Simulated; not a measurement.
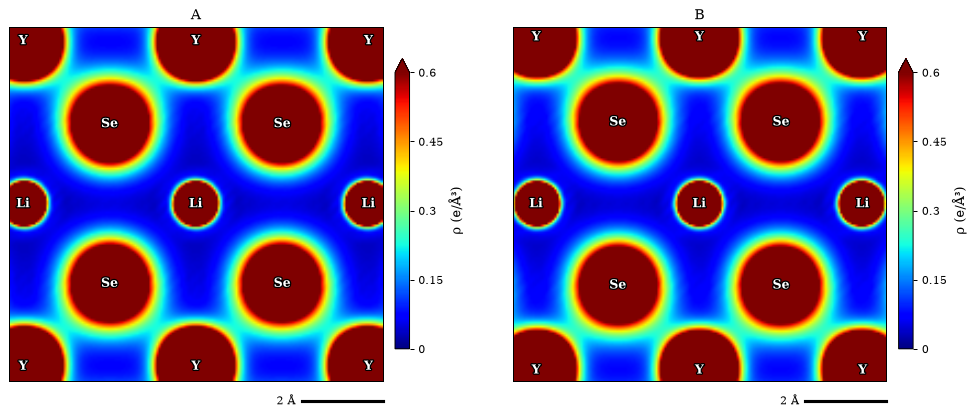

LiYSe2. The valence charge density (pseudo) of two cells that differ in size and shape, on the (110) plane of each (indices in the axes of the calculation cell), at one length scale and on one colour scale; one has 23.7 and the other 24.9 Å³ an atom.

These are results of DFT LDA, scalar-relativistic, plane waves, PAW, not measurements.

Core electrons are frozen (PAW), and the valence fields are smoothed inside the atomic spheres.

The larger cell:

```
CELL_PARAMETERS angstrom
4.25665 0.00000 0.00000
-2.12833 1.22879 6.34582
2.12833 -3.68637 0.00000
ATOMIC_POSITIONS crystal
Li 0.50000 0.50000 0.50000
Y 0.00000 0.00000 0.00000
Se 0.75257 0.25771 0.75257
Se 0.24743 0.74229 0.24743
```

The smaller cell: a = 4.024 Å, b = 7.161 Å, c = 4.024 Å, α = 106.32°, β = 60.00°, γ = 106.32°.

> Which is the denser cell? Describe the effect of the change.

Panel B is the smaller cell, by 5 % in volume. From the larger cell to the smaller, Y–Se goes from 2.95 to 2.91 Å, and the density at its midpoint from 0.24 to 0.26 e/Å³; Li–Se goes from 2.90 to 2.84 Å, and the density at its midpoint from 0.15 to 0.16 e/Å³; the pressure goes from −7 to −5 GPa.

Of two timed runs behind this (LDA single point; inputs of 4 atoms), the shorter took 24 s of wall time and the longer 29 s, on one thread of Arm Neoverse V1. Launch command: `dft run input.yaml --threads 1 --pin off --max-ram 2048MiB --backend cpu --events-out ev --progress --plain --runs-dir out`. The hosts were shared with other jobs. The program was a development build.
